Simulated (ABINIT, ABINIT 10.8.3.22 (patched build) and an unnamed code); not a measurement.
**CsCaH3 (Pm-3m): one GW calculation in two programs**

At matched settings, how closely do two programs agree for CsCaH3 (Pm-3m)?

Calculated with ABINIT 10.8.3.22 (patched build) and the unnamed code; LDA and many-body steps on it, plane waves.

**1. The starting structure**

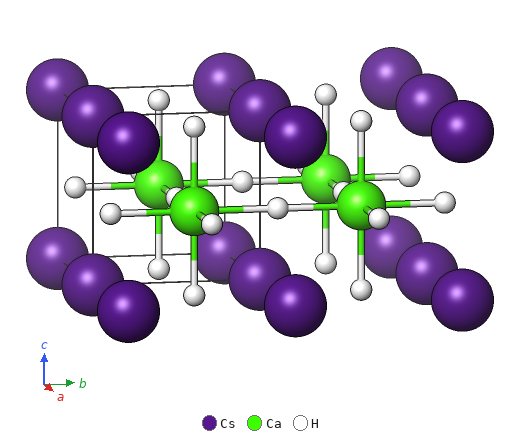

The cell as given, slightly off an axis (caesium purple, calcium green, hydrogen white). 2×2×1 cells are drawn. Some periodic images of atoms are drawn too.

Structure file:

```cif
data_structure
_symmetry_space_group_name_H-M 'P 1'
_symmetry_Int_Tables_number 1
_cell_length_a 4.6212
_cell_length_b 4.6212
_cell_length_c 4.6212
_cell_angle_alpha 90.000
_cell_angle_beta 90.000
_cell_angle_gamma 90.000
_cell_volume 98.69
loop_
_atom_site_label
_atom_site_type_symbol
_atom_site_fract_x
_atom_site_fract_y
_atom_site_fract_z
_atom_site_occupancy
Cs1 Cs 0.00000 0.00000 0.00000 1
Ca2 Ca 0.50000 0.50000 0.50000 1
H3 H 0.50000 0.00000 0.50000 1
H4 H 0.00000 0.50000 0.50000 1
H5 H 0.50000 0.50000 0.00000 1
```

The cell and positions are those that the Materials Project relaxed with its own functionals (PBE, PBE+U or r2SCAN), kept fixed. Spin-orbit coupling is left out unless a step names it.

**2. Empty states on the mesh, 2×2×2 mesh, 187 bands**

This step: ABINIT 10.8.3.22 (patched build); DFT, LDA, plane waves, norm-conserving pseudopotentials.

The sums over transitions need many empty states on a uniform mesh; this step solves for them.

run.abi

```
acell 3*1.0 Angstrom
rprim 
  4.621186000000 0.000000000000 0.000000000000
  0.000000000000 4.621186000000 0.000000000000
  0.000000000000 0.000000000000 4.621186000000
ntypat 3
znucl 55 20 1
natom 5
typat 1 2 3 3 3
xred 
  0.000000000000 0.000000000000 0.000000000000
  0.500000000000 0.500000000000 0.500000000000
  0.500000000000 0.000000000000 0.500000000000
  0.000000000000 0.500000000000 0.500000000000
  0.500000000000 0.500000000000 0.000000000000
pp_dirpath "pseudos"
pseudos "Cs.upf, Ca.upf, H.upf"
ecut 31
ngkpt 2 2 2
nshiftk 1
shiftk 0 0 0
kptopt 1
chksymbreak 0
iscf -2
irdden 1
istwfk *1
nband 187
nbdbuf 16
tolwfr 1e-09
nstep 60
prtvol 0
indata_prefix "in"
outdata_prefix "out"
tmpdata_prefix "tmp"
```

Launch:

```sh
$ abinit run.abi > log
```

Numbers of over 12 decimals in the logs are rounded to 6 here.

Log:

```text
.Version 10.8.3.22 of ABINIT. v10.8.2 released Aug 2026.

 Symmetries : space group Pm -3 m (#221); Bravais cP (primitive cubic)
[... echo of the input left out ...]
== DATASET  1 ==================================================================
-   mpi_nproc: 1, omp_nthreads: -1 (-1 if OMP is not activated)

--- !DatasetInfo
iteration_state: {dtset: 1, }
dimensions: {natom: 5, nkpt: 4, mband: 187, nsppol: 1, nspinor: 1, nspden: 1, mpw: 5520, }
cutoff_energies: {ecut:  31.0, pawecutdg:  -1.0, }
[...]
2.61526    2.63689    2.63689    2.63689    2.67934    2.67934    2.67934    2.70946
   2.70946    2.70946    2.71934    2.72122    2.72122    2.76267    2.76267    2.76267
   2.79721    2.79722    2.81691
 prteigrs : prtvol=0 or 1, do not print more k-points.

== END DATASET(S) ==============================================================
================================================================================

 -outvars: echo values of variables after computation  --------
            nband         187
             nkpt           4
          spgroup         221
 [... the other variables as echoed above ...]

 Calculation completed.
```

The job ended after 2.3 min (1 MPI rank of Arm Neoverse V1, shared host; peak memory 0.15 GiB).

This step gave:

```
gap                                                           : 2.810 eV
k of the valence top                                          : 0.5, 0.5, 0
k of the conduction bottom                                    : 0.5, 0.5, 0
least direct gap                                              : 2.810 eV
k points computed                                             : 4
lowest point of the top converged band, above the valence top : 70.3599 eV
```

On this mesh the gap is 2.810 eV.

The density comes from a self-consistent run that is not shown.

**3. Screening, 2×2×2 mesh, 76 bands, screening to 114.3 eV**

The RPA dielectric matrix is built and inverted for each q.

This step: RPA screening on LDA, plane waves, norm-conserving pseudopotentials.

run.abi, as its differences from that of step 2:

```diff
@@ -23,10 +23,11 @@
 chksymbreak 0
-iscf -2
-irdden 1
 istwfk *1
-nband 187
-nbdbuf 16
-tolwfr 1e-09
-nstep 60
-prtvol 0
+occopt 1
+irdwfk 1
+optdriver 3
+nband 76
+ecuteps 4.2
+inclvkb 2
+awtr 1
+symchi 1
 indata_prefix "in"
```

Launch:

```sh
$ abinit run.abi > log
```

Log:

```text
.Version 10.8.3.22 of ABINIT. v10.8.2 released Aug 2026.

 Symmetries : space group Pm -3 m (#221); Bravais cP (primitive cubic)
[... echo of the input left out ...]
== DATASET  1 ==================================================================
-   mpi_nproc: 1, omp_nthreads: -1 (-1 if OMP is not activated)

--- !DatasetInfo
iteration_state: {dtset: 1, }
dimensions: {natom: 5, nkpt: 4, mband: 76, nsppol: 1, nspinor: 1, nspden: 1, mpw: 5520, }
cutoff_energies: {ecut:  31.0, pawecutdg:  -1.0, }
electrons: {nelect:   2.20000000E+01, charge:   0.00000000E+00, occopt:   1.00000000E+00, tsmear:   1.00000000E-02, }

 SCREENING: Calculation of the susceptibility and dielectric matrices

 Based on a program developped by R.W. Godby, V. Olevano, G. Onida, and L. Reining.
 Incorporated in ABINIT by V. Olevano, G.-M. Rignanese, and M. Torrent.
.Using double precision arithmetic ; gwpc =  8

[... cell and pseudopotentials left out ...]
--------------------------------------------------------------------------------

 ==== K-mesh for the wavefunctions ====
 Number of points in the irreducible wedge :     4
[... list of points left out ...]
 Together with 48 symmetry operations and time-reversal symmetry
 yields     8 points in the full Brillouin Zone.

 ==== Q-mesh for the screening function ====
 Number of points in the irreducible wedge :     4
[... list of points left out ...]
 Together with 48 symmetry operations and time-reversal symmetry
 yields     8 points in the full Brillouin Zone.

 setmesh: FFT mesh size selected  =    30x   30x   30
          total number of points  =        27000

 vcoul_init : cutoff-mode = AUXILIARY_FUNCTION
 q-points for optical limit:   1
     1)      0.000010    0.000020    0.000030

- screening: taking advantage of time-reversal symmetry
- Maximum band index for partially occupied states nbvw = 11
- Remaining bands to be divided among processors   nbcw = 65
- Number of bands treated by each node ~65

 Number of electrons calculated from density =   22.0000; Expected =   22.0000
 average of density, n =  0.033034
 r_s =    1.9334
 omega_plasma =   17.5323 [eV]

 calculating chi0 at frequencies [eV] :
  1    0.000000E+00    0.000000E+00
  2    0.000000E+00    1.753228E+01

--------------------------------------------------------------------------------
  q-point number  1        q = ( 0.000000, 0.000000, 0.000000) [r.l.u.]
--------------------------------------------------------------------------------
[... chi0 elements left out ...]
 For q-point:  0.000010 0.000020 0.000030
  dielectric constant =   4.3346
  dielectric constant without local fields =   4.8923

  Average fulfillment of the sum rule on Im[epsilon] for q-point    1 :     65.34  [%]
[... wings left out ...]
  q-point number  2        q = ( 0.500000, 0.000000, 0.000000) [r.l.u.]
--------------------------------------------------------------------------------
[... chi0 elements left out ...]
  Average fulfillment of the sum rule on Im[epsilon] for q-point    2 :     74.71  [%]

 [... 2 further q-points ...]
```

Wall time 17 s (1 MPI rank); peak memory 0.27 GiB.

Numbers from this step:

```yaml
eps_infinity_with_local_fields_on_this_mesh_along_the_program_s_q_direction: 4.335
the_same_without_local_fields: 4.892
plasma_frequency: 17.53 eV
plane_waves_in_the_screening_matrix: 257
```

Local fields lower ε∞ by 11 %. On a Γ-centred mesh this coarse the value itself is usually too large, while a short band sum pulls it down.

**4. ABINIT, norm-conserving, Godby-Needs plasmon pole**

The self-energy is evaluated for the states that the input lists, and the levels follow from it, in one-shot runs by the linearised quasiparticle equation.

This step: G0W0 on LDA, plane waves, norm-conserving pseudopotentials.

run.abi, as its differences from that of step 3:

```diff
@@ -26,8 +26,17 @@
 irdwfk 1
-optdriver 3
+optdriver 4
 nband 76
+gwcalctyp 0
+ecutsigx 31
+symsigma 1
+nkptgw 2
+kptgw 
+  0.5000000000 0.5000000000 0.0000000000
+  0.0000000000 0.0000000000 0.0000000000
+bdgw 
+  10 14
+  10 14
 ecuteps 4.2
-inclvkb 2
-awtr 1
-symchi 1
+irdscr 1
+ppmodel 1
 indata_prefix "in"
```

Launch:

```sh
$ abinit run.abi > log
```

Log:

```text
.Version 10.8.3.22 of ABINIT. v10.8.2 released Aug 2026.

 Symmetries : space group Pm -3 m (#221); Bravais cP (primitive cubic)
[... echo of the input left out ...]
== DATASET  1 ==================================================================
-   mpi_nproc: 1, omp_nthreads: -1 (-1 if OMP is not activated)

--- !DatasetInfo
iteration_state: {dtset: 1, }
dimensions: {natom: 5, nkpt: 4, mband: 76, nsppol: 1, nspinor: 1, nspden: 1, mpw: 5520, }
cutoff_energies: {ecut:  31.0, pawecutdg:  -1.0, }
electrons: {nelect:   2.20000000E+01, charge:   0.00000000E+00, occopt:   1.00000000E+00, tsmear:   1.00000000E-02, }

 SIGMA: Calculation of the GW corrections

 Based on a program developped by R.W. Godby, V. Olevano, G. Onida, and L. Reining.
 Incorporated in ABINIT by V. Olevano, G.-M. Rignanese, and M. Torrent.
.Using double precision arithmetic ; gwpc =  8

[... cell and pseudopotentials left out ...]
--------------------------------------------------------------------------------

 ==== K-mesh for the wavefunctions ====
 Number of points in the irreducible wedge :     4
[... list of points left out ...]
 Together with 48 symmetry operations and time-reversal symmetry
 yields     8 points in the full Brillouin Zone.

 ==== Q-mesh for screening function ====
 Number of points in the irreducible wedge :     4
[... list of points left out ...]
 Together with 48 symmetry operations and time-reversal symmetry
 yields     8 points in the full Brillouin Zone.

 vcoul_init : cutoff-mode = AUXILIARY_FUNCTION
 q-points for optical limit:   1
     1)      0.000010    0.000020    0.000030
 setmesh: FFT mesh size selected  =    45x   45x   45
          total number of points  =        91125

 Number of electrons calculated from density =   22.0000; Expected =   22.0000
 average of density, n =  0.033034
 r_s =    1.9334
 omega_plasma =   17.5323 [eV]

 === KS Band Gaps ===
  >>>> For spin  1
   Minimum direct gap =   2.8099 [eV], located at k-point      :   0.5000  0.5000  0.0000
   Fundamental gap    =   2.8099 [eV], Top of valence bands at :   0.5000  0.5000  0.0000
                                       Bottom of conduction at :   0.5000  0.5000  0.0000
 SIGMA fundamental parameters:
 PLASMON POLE MODEL  1
 number of plane-waves for SigmaX                 5449
 number of plane-waves for SigmaC and W            257
 number of plane-waves for wavefunctions          5449
 number of bands                                    76
 number of independent spin polarizations            1
 number of spinorial components                      1
 number of k-points in IBZ                           4
 number of q-points in IBZ                           4
 number of symmetry operations                      48
 number of k-points in BZ                            8
 number of q-points in BZ                            8
 number of frequencies for dSigma/dE                 9
 frequency step for dSigma/dE [eV]                0.25
 number of omega for Sigma on real axis              0
 max omega for Sigma on real axis  [eV]           0.00
 zcut for avoiding poles [eV]                     0.10

 EPSILON^-1 parameters (SCR file):
 dimension of the eps^-1 matrix on file            257
 dimension of the eps^-1 matrix used               257
 number of plane-waves for wavefunctions          5449
 number of bands                                    76
 number of q-points in IBZ                           4
 number of frequencies                               2
 number of real frequencies                          1
 number of imag frequencies                          1

 matrix elements of self-energy operator (all in [eV])

 Perturbative Calculation

--- !SelfEnergy_ee
iteration_state: {dtset: 1, }
kpoint     : [   0.500,    0.500,    0.000, ]
spin       : 1
KS_gap     :    2.810
QP_gap     :    5.088
Delta_QP_KS:    2.278
data: !SigmaeeData |
     Band     E0 <VxcDFT>   SigX SigC(E0)      Z dSigC/dE  Sig(E)    E-E0       E
       10   1.393 -10.765 -14.152   2.174   0.781  -0.281 -11.712  -0.947   0.447
       11   1.393 -10.765 -14.152   2.174   0.781  -0.281 -11.712  -0.947   0.447
       12   4.203  -8.802  -3.896  -3.282   0.820  -0.219  -7.470   1.332   5.535
       13   5.627 -10.663  -4.769  -3.633   0.809  -0.236  -8.833   1.830   7.456
       14   5.627 -10.663  -4.769  -3.633   0.809  -0.236  -8.833   1.830   7.456

--- !SelfEnergy_ee
iteration_state: {dtset: 1, }
kpoint     : [   0.000,    0.000,    0.000, ]
spin       : 1
KS_gap     :    6.031
QP_gap     :    9.145
Delta_QP_KS:    3.114
data: !SigmaeeData |
     Band     E0 <VxcDFT>   SigX SigC(E0)      Z dSigC/dE  Sig(E)    E-E0       E
       10   0.726 -10.488 -13.531   2.082   0.777  -0.288 -11.234  -0.746  -0.020
       11   0.726 -10.488 -13.531   2.082   0.777  -0.288 -11.234  -0.746  -0.020
       12   6.757 -12.781  -5.761  -4.046   0.796  -0.256 -10.413   2.368   9.125
       13   6.757 -12.781  -5.761  -4.046   0.796  -0.256 -10.413   2.368   9.125
       14   6.757 -12.781  -5.761  -4.046   0.796  -0.256 -10.413   2.368   9.125

== END DATASET(S) ==============================================================
================================================================================

 -outvars: echo values of variables after computation  --------
           etotal      0.0000000000E+00
            nband          76
             nkpt           4
          spgroup         221
 [... the other variables as echoed above ...]

 Calculation completed.
```

Run time: 16 s. Hardware: 1 MPI rank; peak memory 0.26 GiB.

This step gave:

```
G0W0 gap on the points computed              : 5.088 eV
starting gap on the mesh                     : 2.810 eV
k of the valence top                         : 0.5, 0.5, 0
k of the conduction bottom                   : 0.5, 0.5, 0
Z at the valence top                         : 0.781
Z at the conduction bottom                   : 0.82
least direct G0W0 gap on the computed points : 5.088 eV
```

The gap on the mesh goes from 2.81 eV to 5.09 eV, a correction of +2.28 eV.

**5. Screening, 2×2×2 mesh, 76 bands, screening to 114.3 eV**

This step: RPA screening on LDA, plane waves, norm-conserving pseudopotentials.

run.abi, as its differences from that of step 4:

```diff
@@ -26,17 +26,14 @@
 irdwfk 1
-optdriver 4
+optdriver 3
 nband 76
-gwcalctyp 0
-ecutsigx 31
-symsigma 1
-nkptgw 2
-kptgw 
-  0.5000000000 0.5000000000 0.0000000000
-  0.0000000000 0.0000000000 0.0000000000
-bdgw 
-  10 14
-  10 14
 ecuteps 4.2
-irdscr 1
-ppmodel 1
+inclvkb 2
+awtr 1
+symchi 1
+gwcalctyp 2
+nfreqre 16
+freqremax 40 eV
+nfreqim 8
+spmeth 1
+nomegasf 120
 indata_prefix "in"
```

Launch:

```sh
$ abinit run.abi > log
```

Log:

```text
.Version 10.8.3.22 of ABINIT. v10.8.2 released Aug 2026.

 Symmetries : space group Pm -3 m (#221); Bravais cP (primitive cubic)
[... echo of the input left out ...]
== DATASET  1 ==================================================================
-   mpi_nproc: 1, omp_nthreads: -1 (-1 if OMP is not activated)

--- !DatasetInfo
iteration_state: {dtset: 1, }
dimensions: {natom: 5, nkpt: 4, mband: 76, nsppol: 1, nspinor: 1, nspden: 1, mpw: 5520, }
cutoff_energies: {ecut:  31.0, pawecutdg:  -1.0, }
electrons: {nelect:   2.20000000E+01, charge:   0.00000000E+00, occopt:   1.00000000E+00, tsmear:   1.00000000E-02, }

 SCREENING: Calculation of the susceptibility and dielectric matrices

 Based on a program developped by R.W. Godby, V. Olevano, G. Onida, and L. Reining.
 Incorporated in ABINIT by V. Olevano, G.-M. Rignanese, and M. Torrent.
.Using double precision arithmetic ; gwpc =  8

[... cell and pseudopotentials left out ...]
--------------------------------------------------------------------------------

 ==== K-mesh for the wavefunctions ====
 Number of points in the irreducible wedge :     4
[... list of points left out ...]
 Together with 48 symmetry operations and time-reversal symmetry
 yields     8 points in the full Brillouin Zone.

 ==== Q-mesh for the screening function ====
 Number of points in the irreducible wedge :     4
[... list of points left out ...]
 Together with 48 symmetry operations and time-reversal symmetry
 yields     8 points in the full Brillouin Zone.

 setmesh: FFT mesh size selected  =    30x   30x   30
          total number of points  =        27000

 vcoul_init : cutoff-mode = AUXILIARY_FUNCTION
 q-points for optical limit:   1
     1)      0.000010    0.000020    0.000030

- screening: taking advantage of time-reversal symmetry
- Maximum band index for partially occupied states nbvw = 11
- Remaining bands to be divided among processors   nbcw = 65
- Number of bands treated by each node ~65

 Number of electrons calculated from density =   22.0000; Expected =   22.0000
 average of density, n =  0.033034
 r_s =    1.9334
 omega_plasma =   17.5323 [eV]

 calculating chi0 at frequencies [eV] :
  1    0.000000E+00    0.000000E+00
  2    2.666667E+00    0.000000E+00
  3    5.333333E+00    0.000000E+00
[...]
23    0.000000E+00    4.465167E+01
 24    0.000000E+00    6.287004E+01

--------------------------------------------------------------------------------
  q-point number  1        q = ( 0.000000, 0.000000, 0.000000) [r.l.u.]
--------------------------------------------------------------------------------
[... chi0 elements left out ...]
  [... further frequencies ...]

 No. of calculated frequencies >  15, stop printing
 For q-point:  0.000010 0.000020 0.000030
  dielectric constant =   4.3496
  dielectric constant without local fields =   4.9107

  Average fulfillment of the sum rule on Im[epsilon] for q-point    1 :     65.34  [%]
[... wings left out ...]
  q-point number  2        q = ( 0.500000, 0.000000, 0.000000) [r.l.u.]
--------------------------------------------------------------------------------
[... chi0 elements left out ...]
  [... further frequencies ...]

 No. of calculated frequencies >  15, stop printing
  Average fulfillment of the sum rule on Im[epsilon] for q-point    2 :     74.72  [%]

 [... 2 further q-points ...]
```

Elapsed: 23 s, on 1 MPI rank; peak memory 0.41 GiB.

Numbers from this step:

```yaml
eps_infinity_with_local_fields_on_this_mesh_along_the_program_s_q_direction: 4.350
the_same_without_local_fields: 4.911
plasma_frequency: 17.53 eV
plane_waves_in_the_screening_matrix: 257
```

[end of part 1 of 2]

[Paths, hosts, dates, memory and timing lines, banners, echoed tables and standing remarks are left out of the program output.]

[Logs are printed without paths, hosts, clocks, repeated set-up lines and the standing remarks that a program may print on its own settings, such as how far it seeks lower states.]

[Runs of the session that timed out or met a known fault of the program may be left out.]

[Hosts, paths, dates, database ids (printed as entryN), source tags and the programs' standing remarks are cut or masked in the printed files.]

[G0W0 gaps are taken among the corrected bands and points alone; a level outside them can change the order at an edge.]

[Where the unnamed code stands beside ABINIT at settings called matched, ABINIT's density can come from a denser mesh and the files from another edition; pairs whose starting gaps differed by over 0.03 eV were left out, so agreement reads better than it is.]
